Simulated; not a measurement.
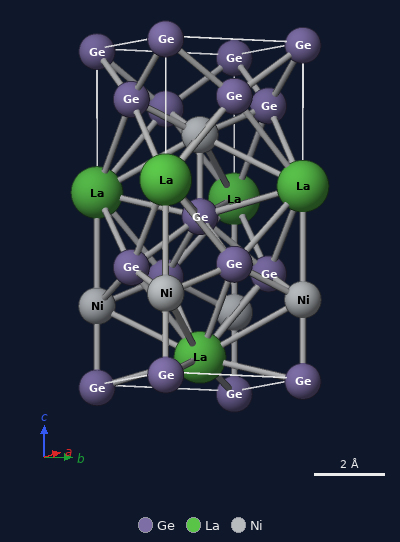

Fig. 1: The structure as given in the input (ball-and-stick view of the cell 2 times as large as that of the calculation, set on its symmetry axes, seen at an oblique angle). An atom can appear more than once, as a periodic image.

## Geometry relaxation, with input and output: LaNiGe3 (part 1 of 2)

LaNiGe3 (I4mm, 5 atoms in the cell), computed with DFT PBEsol, scalar-relativistic, plane waves, PAW, no spin polarisation.

The structure derives from a Materials Project entry.

Input file:
```yaml
crystal:
  lattice:
    - [-2.20834465, 2.20834465, 4.85713363]
    - [2.20834465, -2.20834465, 4.85713363]
    - [2.20834465, 2.20834465, -4.85713363]
  atoms:
    - { symbol: Ge, position: [0.82992614, 0.32992614, 0.5] }
    - { symbol: Ge, position: [0.32992614, 0.82992614, 0.5] }
    - { symbol: Ge, position: [0.99095645, 0.99095645, 0.0] }
    - { symbol: La, position: [0.57189948, 0.57189948, 0.0] }
    - { symbol: Ni, position: [0.23408951, 0.23408951, 0.0] }
basis:
  ecutwfc: 420
kpoints:
  mp_grid: { grid: [10, 10, 10] }
hamiltonian:
  xc: pbesol
scf:
  occupations: { method: gaussian, width: 0.05 }
output:
  forces: true
  stress: true
  eigenvalues: true
relax:
  adjacent_minimum: "off"
  f_tol: 0.005
  max_steps: 80
  cell: { stress_tol: 0.05 }
```

Command:
```bash
dft run input.yaml --threads 8 --pin off --max-ram 14336MiB --backend cpu --events-out ev --progress --plain --runs-dir out
```

What the program printed:
```
Engine: dft, aarch64-unknown-linux-gnu
Pseudopotentials: kind: paw
Pseudopotential: Ge, paw, valence charge 14, recommended cutoff 420 eV (normal), Ge.paw
Pseudopotential: La, paw, valence charge 11, recommended cutoff 420 eV (normal), La.paw
Pseudopotential: Ni, paw, valence charge 18, recommended cutoff 420 eV (normal), Ni.paw
Functional definition: PBEsol
  exchange = pbesol_x
  correlation = pbesol_c
Crystal: 5 atoms, lattice volume = 94.749 Å³
Basis set: ecut = 420 eV, 1865 PW (Γ), exchange–correlation on 80×80×80 points (8 copies of the dense FFT grid, shifted against one another)
Bands: 43, of which v1, the nominal top of the filled ones, is band 36 counted from 1 (35 counted from 0)
Symmetry: 8 space group operations
Space group: I4mm (ITA 107), of the structure as read, at distance tolerance 4.6e-5 Å
k-points: 102 of 1000 (time reversal used)
Non-local potential: Ge, projectors of the file, l = 0: 2, l = 1: 2, l = 2: 3, l = 3: 1
Non-local potential: La, projectors of the file, l = 0: 3, l = 1: 2, l = 2: 2, l = 3: 3
Non-local potential: Ni, projectors of the file, l = 0: 3, l = 1: 2, l = 2: 3, l = 3: 1
PAW form: soft (Blöchl's): semilocal exchange-correlation on the pseudo side does not see the compensation charge
PAW frozen core: Ge, regenerated for the run's functional, and the local potential with it (the file was generated under x = pbe(κ = 0.804, μ = 0.2195149727645171), c = pbe(β = 0.06672455060314922))
PAW frozen core: La, regenerated for the run's functional, and the local potential with it (the file was generated under x = pbe(κ = 0.804, μ = 0.2195149727645171), c = pbe(β = 0.06672455060314922))
PAW frozen core: Ni, regenerated for the run's functional, and the local potential with it (the file was generated under x = pbe(κ = 0.804, μ = 0.2195149727645171), c = pbe(β = 0.06672455060314922))
PAW one-centre angular grid: Ge, 590 points (default); XC on 64 Gauss nodes
PAW one-centre angular grid: La, 590 points (default); XC on 64 Gauss nodes
PAW one-centre angular grid: Ni, 590 points (default); XC on 64 Gauss nodes
Initial density: superposition of atomic densities (neutral atoms: chi_scale 0, normalization atom), corrected by the library's trained network
Initial wavefunctions: pseudopotential atomic-orbital guess
Functional: x = pbesol(κ = 0.804, μ = 0.12345679012345678), c = pbesol(β = 0.046)
SCF iter   1: F=—  HF=-24730.193473 eV  |F-HF|=—  |Δ(HF+E_count)|=         —  Δρ=1.35e-2  dr2=1.26e-1  ethr=1.77e-3  ⟨swp⟩=6.0  Hψ=15003  notcnv=0
preconditioner: auto → Kerker (q_TF=auto, 2.600 Å⁻¹)  [metal: Δε(μ)=0.020 eV  Ē_g=16.920 eV  σ=0.050 eV  W_gap=0.22  n_scr=32 (ndim 8)  ℏωp=29.8 eV  f_vac=0.000  D(μ)=1.72/eV (n_scr^D=10)]
SCF iter   2: F=—  HF=-24730.182727 eV  |F-HF|=—  |Δ(HF+E_count)|=   1.07e-2  Δρ=2.82e-3  dr2=6.78e-3  ethr=1.77e-4  ⟨swp⟩=2.0  Hψ=8440  notcnv=0  defer=129
SCF iter   3: F=—  HF=-24730.182041 eV  |F-HF|=—  |Δ(HF+E_count)|=   6.86e-4  Δρ=1.18e-3  dr2=1.43e-3  ethr=9.55e-6  ⟨swp⟩=1.9  Hψ=5208  notcnv=0  defer=129
SCF iter   4: F=—  HF=-24730.181868 eV  |F-HF|=—  |Δ(HF+E_count)|=   1.73e-4  Δρ=2.79e-4  dr2=8.27e-5  ethr=2.02e-6  ⟨swp⟩=2.0  Hψ=7014  notcnv=0  defer=129
SCF iter   5: F=—  HF=-24730.181858 eV  |F-HF|=—  |Δ(HF+E_count)|=   1.02e-5  Δρ=1.83e-4  dr2=2.76e-5  ethr=1.16e-7  ⟨swp⟩=2.1  Hψ=7347  notcnv=0  defer=129
SCF iter   6: F=—  HF=-24730.181846 eV  |F-HF|=—  |Δ(HF+E_count)|=   1.23e-5  Δρ=5.22e-5  dr2=2.53e-6  ethr=3.88e-8  ⟨swp⟩=2.0  Hψ=7288  notcnv=0  defer=129
SCF iter   7: F=—  HF=-24730.181846 eV  |F-HF|=—  |Δ(HF+E_count)|=   1.41e-7  Δρ=1.48e-5  dr2=3.46e-7  ethr=3.57e-9  ⟨swp⟩=2.1  Hψ=7648  notcnv=0  defer=129
SCF iter   8: F=-24730.181846 eV  HF=-24730.181846 eV  |F-HF|=2.38e-8  |Δ(HF+E_count)|=   7.42e-8  Δρ=6.38e-6  dr2=4.34e-8  ethr=1.41e-10  ⟨swp⟩=9.1  Hψ=18761  notcnv=0
SCF 1 converged in 8 iterations: F = -24730.181846 eV  dr2 = 4.34e-8
  greatest PAW one-centre occupation: 1.001 electrons in one spin orbital (limit 2), on the Ni atom at site 4 (counted from 0), in its partial waves of l = 1
relax step   1: F+E_penalty+E_count = -24730.18184594 eV  Δ(F+E_penalty+E_count) = +0.000e0 eV  max|allowed force component| = 1.338e-1 eV/Å  Δτ_max = 0.0000 Å  P = -3.249 GPa  Ω = 94.749 Å³  (8 SCF iters, dr2 threshold 1.00e-7 eV, accepted)
Crystal: 5 atoms, lattice volume = 91.248 Å³
Basis set: ecut = 420 eV, 1769 PW (Γ), exchange–correlation on 80×80×80 points (8 copies of the dense FFT grid, shifted against one another)
Initial density: handed on by an earlier stage of this run
Initial wavefunctions: those handed on with the density
iter 1 solved again at ethr=1.46e-5 eV; its pass at ethr=3.10e-3 eV (dr2=1.04e-2 eV) is discarded
SCF iter   1: F=—  HF=-24730.216527 eV  |F-HF|=—  |Δ(HF+E_count)|=         —  Δρ=2.65e-3  dr2=1.06e-2  ethr=1.46e-5  ⟨swp⟩=2.0  Hψ=21057  notcnv=0
preconditioner: auto → Kerker (q_TF=auto, 2.617 Å⁻¹)  [metal: Δε(μ)=0.020 eV  Ē_g=17.033 eV  σ=0.050 eV  W_gap=0.22  n_scr=30 (ndim 8)  ℏωp=30.4 eV  f_vac=0.000  D(μ)=1.76/eV (n_scr^D=10)]
SCF iter   2: F=—  HF=-24730.214819 eV  |F-HF|=—  |Δ(HF+E_count)|=   1.71e-3  Δρ=1.23e-3  dr2=3.69e-3  ethr=1.46e-5  ⟨swp⟩=2.4  Hψ=6610  notcnv=0
SCF iter   3: F=—  HF=-24730.213960 eV  |F-HF|=—  |Δ(HF+E_count)|=   8.59e-4  Δρ=5.67e-4  dr2=4.90e-4  ethr=5.19e-6  ⟨swp⟩=2.0  Hψ=6182  notcnv=0
SCF iter   4: F=—  HF=-24730.213793 eV  |F-HF|=—  |Δ(HF+E_count)|=   1.68e-4  Δρ=1.75e-4  dr2=3.83e-5  ethr=6.91e-7  ⟨swp⟩=2.0  Hψ=7802  notcnv=0
SCF iter   5: F=—  HF=-24730.213784 eV  |F-HF|=—  |Δ(HF+E_count)|=   8.45e-6  Δρ=7.09e-5  dr2=5.75e-6  ethr=5.39e-8  ⟨swp⟩=2.0  Hψ=7357  notcnv=0
SCF iter   6: F=—  HF=-24730.213783 eV  |F-HF|=—  |Δ(HF+E_count)|=   1.02e-6  Δρ=4.40e-5  dr2=1.65e-6  ethr=8.10e-9  ⟨swp⟩=2.0  Hψ=7521  notcnv=0
SCF iter   7: F=-24730.213783 eV  HF=-24730.213783 eV  |F-HF|=1.33e-7  |Δ(HF+E_count)|=   2.68e-7  Δρ=1.26e-5  dr2=1.54e-7  ethr=7.04e-10  ⟨swp⟩=6.0  Hψ=18734  notcnv=0
SCF 2 converged in 7 iterations: F = -24730.213783 eV  dr2 = 1.54e-7
relax step   2: F+E_penalty+E_count = -24730.21378265 eV  Δ(F+E_penalty+E_count) = -3.194e-2 eV  max|allowed force component| = 1.667e-1 eV/Å  Δτ_max = 0.0085 Å  P = +0.380 GPa  Ω = 91.248 Å³  energy of the carried Pulay correction = +5.819e-4 eV  (7 SCF iters, dr2 threshold 5.00e-7 eV, accepted)
Crystal: 5 atoms, lattice volume = 91.580 Å³
Basis set: ecut = 420 eV, 1801 PW (Γ), exchange–correlation on 80×80×80 points (8 copies of the dense FFT grid, shifted against one another)
iter 1 solved again at ethr=2.15e-6 eV; its pass at ethr=3.10e-3 eV (dr2=1.53e-3 eV) is discarded
SCF iter   1: F=—  HF=-24730.216217 eV  |F-HF|=—  |Δ(HF+E_count)|=         —  Δρ=8.69e-4  dr2=1.47e-3  ethr=2.15e-6  ⟨swp⟩=2.0  Hψ=19333  notcnv=0
preconditioner: auto → Kerker (q_TF=auto, 2.615 Å⁻¹)  [metal: Δε(μ)=0.021 eV  Ē_g=17.081 eV  σ=0.050 eV  W_gap=0.24  n_scr=30 (ndim 8)  ℏωp=30.3 eV  f_vac=0.000  D(μ)=1.77/eV (n_scr^D=10)]
SCF iter   2: F=—  HF=-24730.216019 eV  |F-HF|=—  |Δ(HF+E_count)|=   1.98e-4  Δρ=4.97e-4  dr2=6.79e-4  ethr=2.08e-6  ⟨swp⟩=1.0  Hψ=4386  notcnv=0
SCF iter   3: F=—  HF=-24730.215837 eV  |F-HF|=—  |Δ(HF+E_count)|=   1.82e-4  Δρ=2.03e-4  dr2=4.54e-5  ethr=9.56e-7  ⟨swp⟩=2.0  Hψ=6004  notcnv=0
SCF iter   4: F=—  HF=-24730.215806 eV  |F-HF|=—  |Δ(HF+E_count)|=   3.14e-5  Δρ=8.95e-5  dr2=5.45e-6  ethr=6.39e-8  ⟨swp⟩=2.0  Hψ=7794  notcnv=0
iter 5 did not close the SCF: its close was put off for the readings that it lacked (scf_convergence_deferred on its scf_iter line)
SCF iter   5: F=-24730.215805 eV  HF=-24730.215806 eV  |F-HF|=1.71e-7  |Δ(HF+E_count)|=   2.93e-7  Δρ=1.58e-5  dr2=3.24e-7  ethr=7.68e-9  ⟨swp⟩=2.0  Hψ=5219  notcnv=0
SCF iter   6: F=-24730.215805 eV  HF=-24730.215806 eV  |F-HF|=4.44e-8  |Δ(HF+E_count)|=   3.05e-8  Δρ=7.15e-6  dr2=3.84e-8  ethr=4.56e-10  ⟨swp⟩=3.8  Hψ=18954  notcnv=0
SCF 3 converged in 6 iterations: F = -24730.215805 eV  dr2 = 3.84e-8
relax step   3: F+E_penalty+E_count = -24730.21580546 eV  Δ(F+E_penalty+E_count) = -2.023e-3 eV  max|allowed force component| = 5.802e-2 eV/Å  Δτ_max = 0.0111 Å  P = -0.034 GPa  Ω = 91.580 Å³  energy of the carried Pulay correction = +5.258e-4 eV  (6 SCF iters, dr2 threshold 5.00e-7 eV, accepted)
Crystal: 5 atoms, lattice volume = 91.599 Å³
iter 1 solved again at ethr=8.15e-7 eV; its pass at ethr=3.10e-3 eV (dr2=5.79e-4 eV) is discarded
SCF iter   1: F=—  HF=-24730.216336 eV  |F-HF|=—  |Δ(HF+E_count)|=         —  Δρ=5.18e-4  dr2=5.71e-4  ethr=8.15e-7  ⟨swp⟩=2.0  Hψ=16022  notcnv=0
preconditioner: auto → Kerker (q_TF=auto, 2.615 Å⁻¹)  [metal: Δε(μ)=0.022 eV  Ē_g=17.080 eV  σ=0.050 eV  W_gap=0.24  n_scr=30 (ndim 8)  ℏωp=30.3 eV  f_vac=0.000  D(μ)=1.77/eV (n_scr^D=10)]
SCF iter   2: F=—  HF=-24730.216262 eV  |F-HF|=—  |Δ(HF+E_count)|=   7.41e-5  Δρ=2.65e-4  dr2=2.35e-4  ethr=8.04e-7  ⟨swp⟩=1.0  Hψ=4387  notcnv=0
SCF iter   3: F=—  HF=-24730.216198 eV  |F-HF|=—  |Δ(HF+E_count)|=   6.45e-5  Δρ=1.57e-4  dr2=2.87e-5  ethr=3.31e-7  ⟨swp⟩=2.0  Hψ=5907  notcnv=0
SCF iter   4: F=—  HF=-24730.216163 eV  |F-HF|=—  |Δ(HF+E_count)|=   3.44e-5  Δρ=5.24e-5  dr2=2.09e-6  ethr=4.04e-8  ⟨swp⟩=2.0  Hψ=7034  notcnv=0
iter 5 did not close the SCF: its close was put off for the readings that it lacked (scf_convergence_deferred on its scf_iter line)
SCF iter   5: F=-24730.216163 eV  HF=-24730.216163 eV  |F-HF|=4.03e-8  |Δ(HF+E_count)|=   1.92e-7  Δρ=8.95e-6  dr2=6.88e-8  ethr=2.94e-9  ⟨swp⟩=2.3  Hψ=6810  notcnv=0
SCF iter   6: F=-24730.216163 eV  HF=-24730.216163 eV  |F-HF|=4.30e-8  |Δ(HF+E_count)|=   2.03e-9  Δρ=5.96e-6  dr2=2.52e-8  ethr=9.69e-11  ⟨swp⟩=3.4  Hψ=18335  notcnv=0
SCF 4 converged in 6 iterations: F = -24730.216163 eV  dr2 = 2.52e-8
relax step   4: F+E_penalty+E_count = -24730.21616299 eV  Δ(F+E_penalty+E_count) = -3.575e-4 eV  max|allowed force component| = 1.639e-2 eV/Å  Δτ_max = 0.0071 Å  P = -0.023 GPa  Ω = 91.599 Å³  energy of the carried Pulay correction = +5.226e-4 eV  (6 SCF iters, dr2 threshold 2.10e-7 eV, accepted)
Crystal: 5 atoms, lattice volume = 91.584 Å³
iter 1 solved again at ethr=1.08e-7 eV; its pass at ethr=3.10e-3 eV (dr2=7.66e-5 eV) is discarded
SCF iter   1: F=—  HF=-24730.216243 eV  |F-HF|=—  |Δ(HF+E_count)|=         —  Δρ=2.12e-4  dr2=7.53e-5  ethr=1.08e-7  ⟨swp⟩=2.0  Hψ=19529  notcnv=0
preconditioner: auto → Kerker (q_TF=auto, 2.615 Å⁻¹)  [metal: Δε(μ)=0.022 eV  Ē_g=17.082 eV  σ=0.050 eV  W_gap=0.24  n_scr=30 (ndim 8)  ℏωp=30.3 eV  f_vac=0.000  D(μ)=1.76/eV (n_scr^D=10)]
SCF iter   2: F=—  HF=-24730.216236 eV  |F-HF|=—  |Δ(HF+E_count)|=   7.02e-6  Δρ=1.02e-4  dr2=2.79e-5  ethr=1.06e-7  ⟨swp⟩=1.0  Hψ=4389  notcnv=0
SCF iter   3: F=—  HF=-24730.216233 eV  |F-HF|=—  |Δ(HF+E_count)|=   3.35e-6  Δρ=6.67e-5  dr2=5.18e-6  ethr=3.93e-8  ⟨swp⟩=2.0  Hψ=6067  notcnv=0
SCF iter   4: F=—  HF=-24730.216204 eV  |F-HF|=—  |Δ(HF+E_count)|=   2.89e-5  Δρ=1.89e-5  dr2=3.28e-7  ethr=7.30e-9  ⟨swp⟩=2.0  Hψ=6962  notcnv=0
iter 5 did not close the SCF: its close was put off for the readings that it lacked (scf_convergence_deferred on its scf_iter line)
SCF iter   5: F=-24730.216204 eV  HF=-24730.216204 eV  |F-HF|=9.12e-9  |Δ(HF+E_count)|=   4.86e-8  Δρ=3.40e-6  dr2=7.89e-9  ethr=4.62e-10  ⟨swp⟩=2.2  Hψ=6874  notcnv=0
SCF iter   6: F=-24730.216204 eV  HF=-24730.216204 eV  |F-HF|=9.76e-9  |Δ(HF+E_count)|=  9.71e-10  Δρ=2.91e-6  dr2=6.56e-9  ethr=1.11e-11  ⟨swp⟩=3.3  Hψ=18304  notcnv=0
SCF 5 converged in 6 iterations: F = -24730.216204 eV  dr2 = 6.56e-9
relax step   5: F+E_penalty+E_count = -24730.21620383 eV  Δ(F+E_penalty+E_count) = -4.084e-5 eV  max|allowed force component| = 1.205e-3 eV/Å  Δτ_max = 0.0024 Å  P = +0.008 GPa  Ω = 91.584 Å³  energy of the carried Pulay correction = +5.252e-4 eV  (6 SCF iters, dr2 threshold 1.68e-8 eV, accepted)
Initial wavefunctions: pseudopotential atomic-orbital guess (no wavefunctions were taken with the density)
iter 1 solved again at ethr=2.85e-7 eV; its pass at ethr=3.10e-3 eV (dr2=2.03e-4 eV) is discarded
SCF iter   1: F=—  HF=-24730.215675 eV  |F-HF|=—  |Δ(HF+E_count)|=         —  Δρ=2.29e-5  dr2=7.63e-8  ethr=2.85e-7  ⟨swp⟩=3.9  Hψ=27654  notcnv=0
eigensolver tolerance schedule: the retry pair's looser diagonalisation over-reported the residual by 2652.07 of it (diagonalisation noise at 0.32 of the residual, at the tolerance the schedule requests for it); recorded, not acted on — ethr = c·dr2/N_el stays at c = 1.0e-1
preconditioner: auto → Kerker (q_TF=auto, 2.615 Å⁻¹)  [metal: Δε(μ)=0.022 eV  Ē_g=17.083 eV  σ=0.050 eV  W_gap=0.24  n_scr=30 (ndim 8)  ℏωp=30.3 eV  f_vac=0.000  D(μ)=1.76/eV (n_scr^D=10)]
SCF iter   2: F=—  HF=-24730.215656 eV  |F-HF|=—  |Δ(HF+E_count)|=   1.83e-5  Δρ=1.97e-5  dr2=1.88e-7  ethr=1.08e-10  ⟨swp⟩=3.1  Hψ=9060  notcnv=0
SCF iter   3: F=—  HF=-24730.215656 eV  |F-HF|=—  |Δ(HF+E_count)|=   1.47e-8  Δρ=8.08e-6  dr2=2.99e-8  ethr=1.08e-10  ⟨swp⟩=2.0  Hψ=7457  notcnv=0
SCF iter   4: F=—  HF=-24730.215656 eV  |F-HF|=—  |Δ(HF+E_count)|=   9.44e-9  Δρ=2.16e-6  dr2=3.24e-9  ethr=4.21e-11  ⟨swp⟩=3.0  Hψ=7623  notcnv=0
SCF iter   5: F=—  HF=-24730.215656 eV  |F-HF|=—  |Δ(HF+E_count)|=  5.09e-11  Δρ=1.45e-6  dr2=1.26e-9  ethr=4.57e-12  ⟨swp⟩=2.0  Hψ=7646  notcnv=0
SCF iter   6: F=-24730.215656 eV  HF=-24730.215656 eV  |F-HF|=3.64e-12  |Δ(HF+E_count)|=  2.73e-10  Δρ=1.36e-7  dr2=1.27e-11  ethr=1.00e-12  ⟨swp⟩=4.4  Hψ=20196  notcnv=0
SCF 6 converged in 6 iterations: F = -24730.215656 eV  dr2 = 1.27e-11
relax step   6: F+E_penalty+E_count = -24730.21565645 eV  Δ(F+E_penalty+E_count) = +5.474e-4 eV  max|allowed force component| = 1.229e-3 eV/Å  Δτ_max = 0.0000 Å  P = +0.012 GPa  Ω = 91.584 Å³  stress off target by 2.62e-2 GPa  SCF on the basis re-selected at this cell (its energy is not comparable with the rows above)  (6 SCF iters)
```

Time and hardware: the PBEsol cell relaxation behind this (5 atoms in its input) needed 37 s on 8 threads of Arm Neoverse V2, with a peak memory of 0.77 GiB. The host was shared, so the time is rough. The program was a development build.
